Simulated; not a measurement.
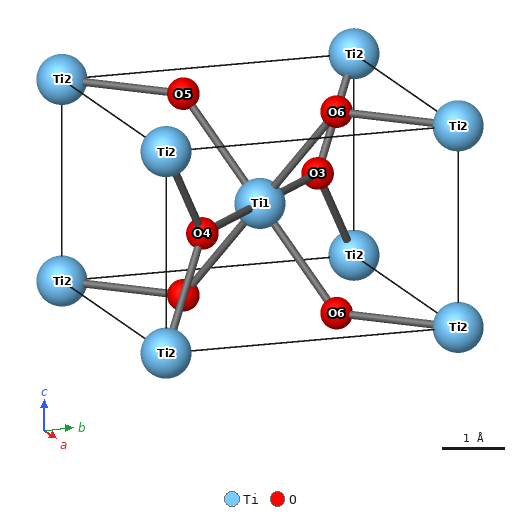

*The input geometry (ball-and-stick view of the cell of the calculation, seen slightly off an axis; atoms are numbered from 1 in the order of the input).*

Near neighbours in the crystal (not all of them lie inside the picture): Ti has 6 O at 2.19 Å; O has 3 Ti at 2.19 Å.

# TiO2: geometry relaxation (part 1 of 2)

The run: geometry relaxation of TiO2 (P4₂/mnm, 6 atoms in the cell). Method and program: DFT PBE, scalar-relativistic, plane waves, PAW, no spin polarisation.

The structure was made by swapping elements on the sites of another compound; it need not be a known phase. It belongs to a series of runs on one base structure; here: Sn -> Ti on all its sites, cell and atoms relaxed. Figures and captions count atoms from 1; the log counts them from 0 in places.

**The input**
```yaml
crystal:
  lattice:
    - [5.0601850141, 0.0, 0.0]
    - [0.0, 5.0601850141, 0.0]
    - [0.0, 0.0, 3.3944485995]
  atoms:
    - { symbol: Ti, position: [0.5, 0.5, 0.5] }
    - { symbol: Ti, position: [0.0, 0.0, 0.0] }
    - { symbol: O, position: [0.1934234767, 0.8065765233, 0.5] }
    - { symbol: O, position: [0.8065765233, 0.1934234767, 0.5] }
    - { symbol: O, position: [0.3065765233, 0.3065765233, 0.0] }
    - { symbol: O, position: [0.6934234767, 0.6934234767, 0.0] }
basis:
  ecutwfc: 420
kpoints:
  mp_grid: { grid: [4, 4, 6] }
hamiltonian:
  xc: pbe
scf:
  occupations: { method: gaussian, width: 0.1 }
output:
  forces: true
  stress: true
  eigenvalues: true
relax:
  adjacent_minimum: "off"
  f_tol: 0.05
  max_steps: 60
  cell: { stress_tol: 0.5 }
```

Hardware: 2 threads of Intel Xeon (Granite Rapids), 192 GiB of memory available, shared host.

Command:
```bash
dft run input.yaml --threads 2 --pin off --max-ram 5120MiB --backend cpu --events-out ev --progress --plain --runs-dir out
```

**Output**
```
Engine: dft, x86_64-unknown-linux-gnu
Pseudopotentials: kind: paw
Pseudopotential: Ti, paw, valence charge 12, recommended cutoff 420 eV (normal), Ti.paw
Pseudopotential: O, paw, valence charge 6, recommended cutoff 420 eV (normal), O.paw
Functional definition: PBE
  parameter kappa = 0.804
  parameter beta = 0.06672455060314922
  exchange = pbe_x(kappa = kappa, mu = beta*pi^2/3)
  correlation = pbe_c(beta = beta)
Crystal: 6 atoms, lattice volume = 86.916 Å³
Basis set: ecut = 420 eV, 1679 PW (Γ), exchange–correlation on 72×72×48 points (8 copies of the dense FFT grid, shifted against one another)
Bands: 30, of which v1, the nominal top of the filled ones, is band 24 counted from 1 (23 counted from 0)
Symmetry: 16 space group operations
Space group: P42/mnm (ITA 136), of the structure as read, at distance tolerance 4.4e-5 Å
k-points: 24 of 96
Non-local potential: Ti, projectors of the file, l = 0: 3, l = 1: 2, l = 2: 3, l = 3: 1
Non-local potential: O, projectors of the file, l = 0: 2, l = 1: 2, l = 2: 1
PAW form: soft (Blöchl's): semilocal exchange-correlation on the pseudo side does not see the compensation charge
PAW one-centre angular grid: Ti, 590 points (default); XC on 64 Gauss nodes
PAW one-centre angular grid: O, 110 points (default); XC on 64 Gauss nodes
Initial density: superposition of atomic densities (neutral atoms: chi_scale 0, normalization atom), corrected by the library's trained network
Initial wavefunctions: pseudopotential atomic-orbital guess
Functional: x = pbe(κ = 0.804, μ = 0.2195149727645171), c = pbe(β = 0.06672455060314922)
SCF iter   1: F=—  HF=-7273.724660 eV  |F-HF|=—  |Δ(HF+E_count)|=         —  Δρ=3.77e-3  dr2=8.80e-3  ethr=1.77e-3  ⟨swp⟩=4.2  Hψ=2771  notcnv=0
preconditioner: auto → Resta (q_TF=auto, 2.471 Å⁻¹)  ε∞=10.2  [insulator: Δε(μ)=1.143 eV  Ē_g=7.447 eV  σ=0.100 eV  W_gap=1.00  n_scr=18 (ndim 8)  ℏωp=22.5 eV  f_vac=0.061  D(μ)=0.00/eV (n_scr^D=0)  ε∞_Penn≈10.2]
SCF iter   2: F=—  HF=-7273.725601 eV  |F-HF|=—  |Δ(HF+E_count)|=   9.41e-4  Δρ=3.25e-3  dr2=8.25e-3  ethr=1.83e-5  ⟨swp⟩=2.8  Hψ=1453  notcnv=0  defer=3
SCF iter   3: F=—  HF=-7273.724830 eV  |F-HF|=—  |Δ(HF+E_count)|=   7.71e-4  Δρ=1.37e-3  dr2=7.54e-4  ethr=1.72e-5  ⟨swp⟩=2.0  Hψ=913  notcnv=0  defer=3
SCF iter   4: F=—  HF=-7273.725165 eV  |F-HF|=—  |Δ(HF+E_count)|=   3.34e-4  Δρ=2.46e-4  dr2=2.06e-5  ethr=1.57e-6  ⟨swp⟩=2.0  Hψ=899  notcnv=0  defer=3
SCF iter   5: F=—  HF=-7273.724859 eV  |F-HF|=—  |Δ(HF+E_count)|=   3.06e-4  Δρ=4.68e-5  dr2=1.55e-6  ethr=4.30e-8  ⟨swp⟩=2.1  Hψ=1003  notcnv=0  defer=3
SCF iter   6: F=-7273.724860 eV  HF=-7273.724860 eV  |F-HF|=1.18e-8  |Δ(HF+E_count)|=   1.09e-6  Δρ=9.41e-6  dr2=7.30e-8  ethr=2.08e-10  ⟨swp⟩=6.3  Hψ=3270  notcnv=0
SCF 1 converged in 6 iterations: F = -7273.724860 eV  dr2 = 7.30e-8
  greatest PAW one-centre occupation: 0.999 electrons in one spin orbital (limit 2), on the Ti atom at site 1 (counted from 0), in its partial waves of l = 0
relax step   1: F+E_penalty+E_count = -7273.72486030 eV  Δ(F+E_penalty+E_count) = +0.000e0 eV  max|allowed force component| = 3.938e-1 eV/Å  Δτ_max = 0.0000 Å  P = -35.952 GPa  Ω = 86.916 Å³  (6 SCF iters, dr2 threshold 1.00e-7 eV, accepted)
Crystal: 6 atoms, lattice volume = 77.316 Å³
Basis set: ecut = 420 eV, 1503 PW (Γ), exchange–correlation on 72×72×48 points (8 copies of the dense FFT grid, shifted against one another)
Initial density: handed on by an earlier stage of this run
Initial wavefunctions: those handed on with the density
iter 1 solved again at ethr=4.38e-4 eV; its pass at ethr=3.10e-3 eV (dr2=2.10e-1 eV) is discarded
SCF iter   1: F=—  HF=-7275.853070 eV  |F-HF|=—  |Δ(HF+E_count)|=         —  Δρ=1.66e-2  dr2=2.14e-1  ethr=4.38e-4  ⟨swp⟩=1.0  Hψ=3866  notcnv=0
preconditioner: auto → Resta (q_TF=auto, 2.520 Å⁻¹)  ε∞=9.5  [insulator: Δε(μ)=1.538 eV  Ē_g=8.208 eV  σ=0.100 eV  W_gap=1.00  n_scr=18 (ndim 8)  ℏωp=23.9 eV  f_vac=0.025  D(μ)=0.00/eV (n_scr^D=0)  ε∞_Penn≈9.5]
SCF iter   2: F=—  HF=-7275.839174 eV  |F-HF|=—  |Δ(HF+E_count)|=   1.39e-2  Δρ=1.42e-2  dr2=1.76e-1  ethr=4.38e-4  ⟨swp⟩=2.0  Hψ=1248  notcnv=0
SCF iter   3: F=—  HF=-7275.818392 eV  |F-HF|=—  |Δ(HF+E_count)|=   2.08e-2  Δρ=3.54e-3  dr2=1.33e-2  ethr=3.66e-4  ⟨swp⟩=2.0  Hψ=1133  notcnv=0
SCF iter   4: F=—  HF=-7275.817223 eV  |F-HF|=—  |Δ(HF+E_count)|=   1.17e-3  Δρ=9.78e-4  dr2=1.42e-3  ethr=2.77e-5  ⟨swp⟩=2.2  Hψ=1024  notcnv=0
SCF iter   5: F=—  HF=-7275.817564 eV  |F-HF|=—  |Δ(HF+E_count)|=   3.40e-4  Δρ=3.68e-4  dr2=9.65e-5  ethr=2.96e-6  ⟨swp⟩=2.0  Hψ=989  notcnv=0
SCF iter   6: F=—  HF=-7275.817523 eV  |F-HF|=—  |Δ(HF+E_count)|=   4.03e-5  Δρ=7.11e-5  dr2=4.05e-6  ethr=2.01e-7  ⟨swp⟩=2.0  Hψ=1050  notcnv=0
SCF iter   7: F=—  HF=-7275.817531 eV  |F-HF|=—  |Δ(HF+E_count)|=   8.06e-6  Δρ=2.63e-5  dr2=6.17e-7  ethr=1.25e-9  ⟨swp⟩=5.8  Hψ=3068  notcnv=0
SCF iter   8: F=-7275.817532 eV  HF=-7275.817532 eV  |F-HF|=7.99e-9  |Δ(HF+E_count)|=   1.85e-7  Δρ=5.23e-6  dr2=2.39e-8  ethr=1.25e-9  ⟨swp⟩=5.0  Hψ=2631  notcnv=0
SCF 2 converged in 8 iterations: F = -7275.817532 eV  dr2 = 2.39e-8
relax step   2: F+E_penalty+E_count = -7275.81753152 eV  Δ(F+E_penalty+E_count) = -2.093e0 eV  max|allowed force component| = 3.077e-1 eV/Å  Δτ_max = 0.0042 Å  P = -28.411 GPa  Ω = 77.316 Å³  energy of the carried Pulay correction = +3.632e-2 eV  (8 SCF iters, dr2 threshold 6.00e-7 eV, accepted)
Crystal: 6 atoms, lattice volume = 69.089 Å³
Basis set: ecut = 420 eV, 1347 PW (Γ), exchange–correlation on 72×72×48 points (8 copies of the dense FFT grid, shifted against one another)
iter 1 solved again at ethr=4.17e-4 eV; its pass at ethr=3.10e-3 eV (dr2=2.00e-1 eV) is discarded
SCF iter   1: F=—  HF=-7277.113882 eV  |F-HF|=—  |Δ(HF+E_count)|=         —  Δρ=1.79e-2  dr2=2.05e-1  ethr=4.17e-4  ⟨swp⟩=1.0  Hψ=3905  notcnv=0
preconditioner: auto → Resta (q_TF=auto, 2.568 Å⁻¹)  ε∞=9.0  [insulator: Δε(μ)=1.883 eV  Ē_g=8.920 eV  σ=0.100 eV  W_gap=1.00  n_scr=18 (ndim 8)  ℏωp=25.3 eV  f_vac=0.012  D(μ)=0.00/eV (n_scr^D=0)  ε∞_Penn≈9.0]
SCF iter   2: F=—  HF=-7277.081567 eV  |F-HF|=—  |Δ(HF+E_count)|=   3.23e-2  Δρ=1.09e-2  dr2=9.65e-2  ethr=4.17e-4  ⟨swp⟩=2.0  Hψ=1248  notcnv=0
SCF iter   3: F=—  HF=-7277.069029 eV  |F-HF|=—  |Δ(HF+E_count)|=   1.25e-2  Δρ=4.26e-3  dr2=1.75e-2  ethr=2.01e-4  ⟨swp⟩=2.0  Hψ=1135  notcnv=0
SCF iter   4: F=—  HF=-7277.065627 eV  |F-HF|=—  |Δ(HF+E_count)|=   3.40e-3  Δρ=1.31e-3  dr2=2.24e-3  ethr=3.65e-5  ⟨swp⟩=2.3  Hψ=1053  notcnv=0
SCF iter   5: F=—  HF=-7277.065813 eV  |F-HF|=—  |Δ(HF+E_count)|=   1.86e-4  Δρ=3.88e-4  dr2=1.28e-4  ethr=4.66e-6  ⟨swp⟩=2.0  Hψ=990  notcnv=0
SCF iter   6: F=—  HF=-7277.065929 eV  |F-HF|=—  |Δ(HF+E_count)|=   1.16e-4  Δρ=8.44e-5  dr2=5.47e-6  ethr=2.67e-7  ⟨swp⟩=2.0  Hψ=1086  notcnv=0
SCF iter   7: F=-7277.065937 eV  HF=-7277.065937 eV  |F-HF|=2.81e-8  |Δ(HF+E_count)|=   8.24e-6  Δρ=2.18e-5  dr2=3.35e-7  ethr=1.25e-9  ⟨swp⟩=3.9  Hψ=3202  notcnv=0
SCF 3 converged in 7 iterations: F = -7277.065937 eV  dr2 = 3.35e-7
relax step   3: F+E_penalty+E_count = -7277.06593728 eV  Δ(F+E_penalty+E_count) = -1.248e0 eV  max|allowed force component| = 1.723e-2 eV/Å  Δτ_max = 0.0124 Å  P = -13.544 GPa  Ω = 69.089 Å³  energy of the carried Pulay correction = +7.102e-2 eV  (7 SCF iters, dr2 threshold 6.00e-7 eV, accepted)
Crystal: 6 atoms, lattice volume = 62.927 Å³
Basis set: ecut = 420 eV, 1241 PW (Γ), exchange–correlation on 72×72×48 points (8 copies of the dense FFT grid, shifted against one another)
iter 1 solved again at ethr=2.58e-4 eV; its pass at ethr=3.10e-3 eV (dr2=1.24e-1 eV) is discarded
SCF iter   1: F=—  HF=-7277.314118 eV  |F-HF|=—  |Δ(HF+E_count)|=         —  Δρ=1.56e-2  dr2=1.28e-1  ethr=2.58e-4  ⟨swp⟩=1.0  Hψ=3965  notcnv=0
preconditioner: auto → Resta (q_TF=auto, 2.608 Å⁻¹)  ε∞=8.7  [insulator: Δε(μ)=2.047 eV  Ē_g=9.525 eV  σ=0.100 eV  W_gap=1.00  n_scr=18 (ndim 8)  ℏωp=26.5 eV  f_vac=0.009  D(μ)=0.00/eV (n_scr^D=0)  ε∞_Penn≈8.7]
SCF iter   2: F=—  HF=-7277.284573 eV  |F-HF|=—  |Δ(HF+E_count)|=   2.95e-2  Δρ=5.50e-3  dr2=2.10e-2  ethr=2.58e-4  ⟨swp⟩=2.0  Hψ=1144  notcnv=0
SCF iter   3: F=—  HF=-7277.280273 eV  |F-HF|=—  |Δ(HF+E_count)|=   4.30e-3  Δρ=1.83e-3  dr2=2.96e-3  ethr=4.38e-5  ⟨swp⟩=2.0  Hψ=1031  notcnv=0
SCF iter   4: F=—  HF=-7277.280491 eV  |F-HF|=—  |Δ(HF+E_count)|=   2.18e-4  Δρ=4.12e-4  dr2=1.16e-4  ethr=6.17e-6  ⟨swp⟩=2.3  Hψ=1045  notcnv=0
SCF iter   5: F=—  HF=-7277.280635 eV  |F-HF|=—  |Δ(HF+E_count)|=   1.44e-4  Δρ=9.17e-5  dr2=5.27e-6  ethr=2.42e-7  ⟨swp⟩=2.0  Hψ=1056  notcnv=0
SCF iter   6: F=-7277.280644 eV  HF=-7277.280644 eV  |F-HF|=1.32e-7  |Δ(HF+E_count)|=   9.02e-6  Δρ=2.40e-5  dr2=3.06e-7  ethr=1.25e-9  ⟨swp⟩=6.6  Hψ=3206  notcnv=0
SCF 4 converged in 6 iterations: F = -7277.280644 eV  dr2 = 3.06e-7
relax step   4: F+E_penalty+E_count = -7277.28064396 eV  Δ(F+E_penalty+E_count) = -2.147e-1 eV  max|allowed force component| = 1.538e-1 eV/Å  Δτ_max = 0.0207 Å  P = +6.042 GPa  Ω = 62.927 Å³  energy of the carried Pulay correction = +9.951e-2 eV  (6 SCF iters, dr2 threshold 6.00e-7 eV, accepted)
Crystal: 6 atoms, lattice volume = 64.300 Å³
Basis set: ecut = 420 eV, 1257 PW (Γ), exchange–correlation on 72×72×48 points (8 copies of the dense FFT grid, shifted against one another)
iter 1 solved again at ethr=2.61e-5 eV; its pass at ethr=3.10e-3 eV (dr2=1.25e-2 eV) is discarded
SCF iter   1: F=—  HF=-7277.328479 eV  |F-HF|=—  |Δ(HF+E_count)|=         —  Δρ=4.66e-3  dr2=1.28e-2  ethr=2.61e-5  ⟨swp⟩=1.1  Hψ=3906  notcnv=0
preconditioner: auto → Resta (q_TF=auto, 2.599 Å⁻¹)  ε∞=9.0  [insulator: Δε(μ)=1.883 eV  Ē_g=9.284 eV  σ=0.100 eV  W_gap=1.00  n_scr=18 (ndim 8)  ℏωp=26.2 eV  f_vac=0.032  D(μ)=0.00/eV (n_scr^D=0)  ε∞_Penn≈9.0]
SCF iter   2: F=—  HF=-7277.325033 eV  |F-HF|=—  |Δ(HF+E_count)|=   3.45e-3  Δρ=2.23e-3  dr2=4.30e-3  ethr=2.61e-5  ⟨swp⟩=2.1  Hψ=1014  notcnv=0
SCF iter   3: F=—  HF=-7277.324144 eV  |F-HF|=—  |Δ(HF+E_count)|=   8.88e-4  Δρ=1.85e-3  dr2=2.21e-3  ethr=8.97e-6  ⟨swp⟩=2.8  Hψ=1374  notcnv=0
SCF iter   4: F=—  HF=-7277.323701 eV  |F-HF|=—  |Δ(HF+E_count)|=   4.43e-4  Δρ=4.48e-4  dr2=1.44e-4  ethr=4.60e-6  ⟨swp⟩=2.1  Hψ=1020  notcnv=0
SCF iter   5: F=—  HF=-7277.323746 eV  |F-HF|=—  |Δ(HF+E_count)|=   4.45e-5  Δρ=1.23e-4  dr2=1.07e-5  ethr=3.00e-7  ⟨swp⟩=2.5  Hψ=1195  notcnv=0
SCF iter   6: F=-7277.323756 eV  HF=-7277.323755 eV  |F-HF|=7.25e-7  |Δ(HF+E_count)|=   9.78e-6  Δρ=2.90e-5  dr2=5.57e-7  ethr=1.25e-9  ⟨swp⟩=3.9  Hψ=3131  notcnv=0
SCF 5 converged in 6 iterations: F = -7277.323756 eV  dr2 = 5.57e-7
relax step   5: F+E_penalty+E_count = -7277.32375605 eV  Δ(F+E_penalty+E_count) = -4.311e-2 eV  max|allowed force component| = 6.058e-3 eV/Å  Δτ_max = 0.0037 Å  P = -0.173 GPa  Ω = 64.300 Å³  energy of the carried Pulay correction = +9.296e-2 eV  (6 SCF iters, dr2 threshold 6.00e-7 eV, accepted)
Crystal: 6 atoms, lattice volume = 64.145 Å³
iter 1 solved again at ethr=1.13e-6 eV; its pass at ethr=3.10e-3 eV (dr2=5.40e-4 eV) is discarded
SCF iter   1: F=—  HF=-7277.325951 eV  |F-HF|=—  |Δ(HF+E_count)|=         —  Δρ=1.05e-3  dr2=6.33e-4  ethr=1.13e-6  ⟨swp⟩=2.3  Hψ=3833  notcnv=0
preconditioner: auto → Resta (q_TF=auto, 2.600 Å⁻¹)  ε∞=9.0  [insulator: Δε(μ)=1.888 eV  Ē_g=9.295 eV  σ=0.100 eV  W_gap=1.00  n_scr=18 (ndim 8)  ℏωp=26.2 eV  f_vac=0.027  D(μ)=0.00/eV (n_scr^D=0)  ε∞_Penn≈9.0]
SCF iter   2: F=—  HF=-7277.325861 eV  |F-HF|=—  |Δ(HF+E_count)|=   9.04e-5  Δρ=6.06e-4  dr2=1.82e-4  ethr=1.13e-6  ⟨swp⟩=2.0  Hψ=1097  notcnv=0
SCF iter   3: F=—  HF=-7277.325868 eV  |F-HF|=—  |Δ(HF+E_count)|=   6.65e-6  Δρ=2.77e-4  dr2=3.89e-5  ethr=3.80e-7  ⟨swp⟩=2.1  Hψ=943  notcnv=0
SCF iter   4: F=—  HF=-7277.325865 eV  |F-HF|=—  |Δ(HF+E_count)|=   2.45e-6  Δρ=7.60e-5  dr2=3.33e-6  ethr=8.11e-8  ⟨swp⟩=2.8  Hψ=1156  notcnv=0
SCF iter   5: F=-7277.325866 eV  HF=-7277.325866 eV  |F-HF|=5.39e-8  |Δ(HF+E_count)|=   7.61e-7  Δρ=1.20e-5  dr2=7.58e-8  ethr=1.25e-9  ⟨swp⟩=5.0  Hψ=3032  notcnv=0
SCF 6 converged in 5 iterations: F = -7277.325866 eV  dr2 = 7.58e-8
relax step   6: F+E_penalty+E_count = -7277.32586593 eV  Δ(F+E_penalty+E_count) = -2.110e-3 eV  max|allowed force component| = 4.073e-2 eV/Å  Δτ_max = 0.0019 Å  P = +0.154 GPa  Ω = 64.145 Å³  energy of the carried Pulay correction = +9.369e-2 eV  (5 SCF iters, dr2 threshold 6.00e-7 eV, accepted)
Basis set: ecut = 420 eV, 1241 PW (Γ), exchange–correlation on 64×64×40 points (8 copies of the dense FFT grid, shifted against one another)
Initial wavefunctions: pseudopotential atomic-orbital guess (no wavefunctions were taken with the density)
iter 1 solved again at ethr=1.87e-7 eV; its pass at ethr=3.10e-3 eV (dr2=8.98e-5 eV) is discarded
SCF iter   1: F=—  HF=-7277.302864 eV  |F-HF|=—  |Δ(HF+E_count)|=         —  Δρ=9.77e-4  dr2=8.18e-5  ethr=1.87e-7  ⟨swp⟩=3.0  Hψ=4559  notcnv=0
preconditioner: auto → Resta (q_TF=auto, 2.600 Å⁻¹)  ε∞=9.0  [insulator: Δε(μ)=1.876 eV  Ē_g=9.287 eV  σ=0.100 eV  W_gap=1.00  n_scr=18 (ndim 8)  ℏωp=26.2 eV  f_vac=0.027  D(μ)=0.00/eV (n_scr^D=0)  ε∞_Penn≈9.0]
SCF iter   2: F=—  HF=-7277.302995 eV  |F-HF|=—  |Δ(HF+E_count)|=   1.31e-4  Δρ=5.07e-4  dr2=4.58e-5  ethr=1.70e-7  ⟨swp⟩=2.0  Hψ=1104  notcnv=0
SCF iter   3: F=—  HF=-7277.303028 eV  |F-HF|=—  |Δ(HF+E_count)|=   3.34e-5  Δρ=2.50e-4  dr2=8.27e-6  ethr=9.55e-8  ⟨swp⟩=2.0  Hψ=905  notcnv=0
SCF iter   4: F=—  HF=-7277.303034 eV  |F-HF|=—  |Δ(HF+E_count)|=   5.26e-6  Δρ=2.37e-5  dr2=1.36e-7  ethr=1.72e-8  ⟨swp⟩=2.0  Hψ=1104  notcnv=0
SCF iter   5: F=—  HF=-7277.303033 eV  |F-HF|=—  |Δ(HF+E_count)|=   2.30e-7  Δρ=4.10e-6  dr2=1.17e-8  ethr=2.84e-10  ⟨swp⟩=2.2  Hψ=1274  notcnv=0
SCF iter   6: F=-7277.303033 eV  HF=-7277.303033 eV  |F-HF|=2.01e-10  |Δ(HF+E_count)|=   2.23e-9  Δρ=9.07e-7  dr2=5.10e-10  ethr=1.25e-11  ⟨swp⟩=4.0  Hψ=2327  notcnv=0
SCF 7 converged in 6 iterations: F = -7277.303033 eV  dr2 = 5.10e-10
relax step   7: F+E_penalty+E_count = -7277.30303345 eV  Δ(F+E_penalty+E_count) = +2.283e-2 eV  max|allowed force component| = 4.081e-2 eV/Å  Δτ_max = 0.0000 Å  P = -0.583 GPa  Ω = 64.145 Å³  stress off target by 5.89e-1 GPa  SCF on the basis re-selected at this cell (its energy is not comparable with the rows above)  (6 SCF iters)
basis re-selected at this cell: Δ(F+E_penalty+E_count) = +2.283e-2 eV, ΔP = -0.737 GPa vs the last step (what re-selecting the basis moved, of the pressure what is left beyond the Pulay correction that the steps carried, after the strain that the cell walked since its last selection, with what the two solves' SCF thresholds leave and, on support functions, any second-order correction that the steps lacked; it is no measure of the basis error at this ecutwfc). The dense FFT grid was sized anew with the basis: this SCF ran on 32×32×20 points, the steps before it on 36×36×24, so part of this shift can come from that change (see relax.cell in the input reference). This SCF's stress stands 5.89e-1 GPa from its target on what of the cell is left free (relax.cell.stress_tol is 5.00e-1 GPa) and its largest allowed force component is 4.08e-2 eV/Å (relax.f_tol is 5.00e-2 eV/Å): not within both, so this SCF does not close the relaxation
Crystal: 6 atoms, lattice volume = 63.948 Å³
iter 1 solved again at ethr=7.25e-7 eV; its pass at ethr=3.10e-3 eV (dr2=3.48e-4 eV) is discarded
```

Time and hardware: the PBE cell relaxation behind this (6 atoms in its input) took 9 s of wall time on 2 threads of Intel Xeon 6975P-C (Granite Rapids). The machine was shared, so the time is rough. The program was a development build.
